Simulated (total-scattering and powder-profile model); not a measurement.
# Reading crystallite size from peak widths: RbMnBr₃

RbMnBr₃, hexagonal, space group P6₃cm (No. 185), a = 12.996 Å and c = 6.533 Å (computed by DFT). The lines were simulated for neutrons of 1.5402 Å with everything equal but the crystallites: large ones, ones of 100 nm and 50 nm, and ones with a microstrain of 0.4 %. The left panel shows the shape that the simulation gives one line, without its neighbours; the right one shows the widths of all lines.

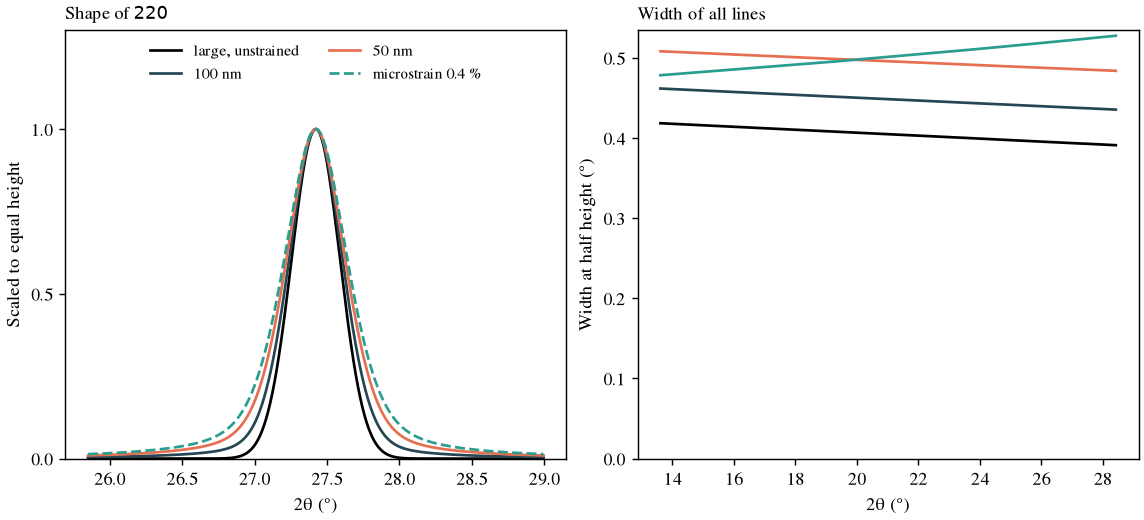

(220) at 27.4° is 0.393° wide for large, unstrained crystallites, which is the instrument's share, and 0.485° for crystallites of 50 nm. Scherrer's formula D = 0.9λ/(β cos θ), with the difference of 0.092° as β, gives 88 nm against the 50 nm put in; the two widths don't simply add, since the instrument's part is Gaussian and that of the size Lorentzian. Microstrain, a spread of the lattice constants, broadens lines by 4ε tan θ and so acts most at high angles (0.478° to 0.528° wide over this range at 0.4 %), while the size broadens them by 1/cos θ, nearly evenly at low angles. That difference tells the two apart. The run says nothing on whether this crystal structure is the stable one.
